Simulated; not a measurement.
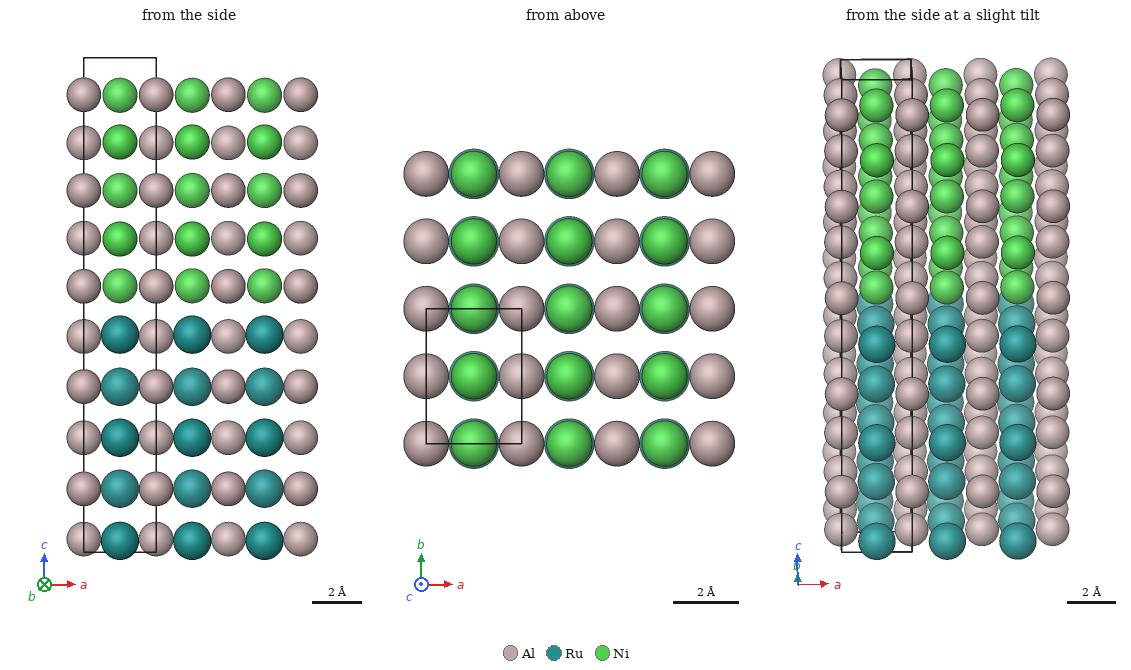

A spheres-only picture of a periodic stack of two materials, seen from the side, from above and from the side at a slight tilt; the box is the simulation cell in a reduced setting, and 3×2 cells are drawn in the plane (a layer on the cell's face shows at both ends).

What are the two materials, and along which planes are they stacked?

AlRu (1 1 0) (Pm-3m, 10 atoms) and AlNi (1 1 0) (Pm-3m, 10 atoms).

Give the in-plane cell and the period of the stack.

The in-plane vectors are 2.98 and 4.21 Å long, those of AlRu, to which AlNi is strained; the stack repeats after 20.4 Å.

The atoms and the stacking vector were relaxed with DFT PBEsol, scalar-relativistic, plane waves, PAW, the in-plane cell held. The two parents, named as they started, are listed structures, not always the stable forms, and thin layers can change their stacking on relaxation.

Timing: the PBEsol cell relaxation behind this (20 atoms in its input) took 3.2 min of wall time on 4 threads of Arm Neoverse V2, with a peak memory of 2 GiB. The host was shared with other jobs. The program was a development build.
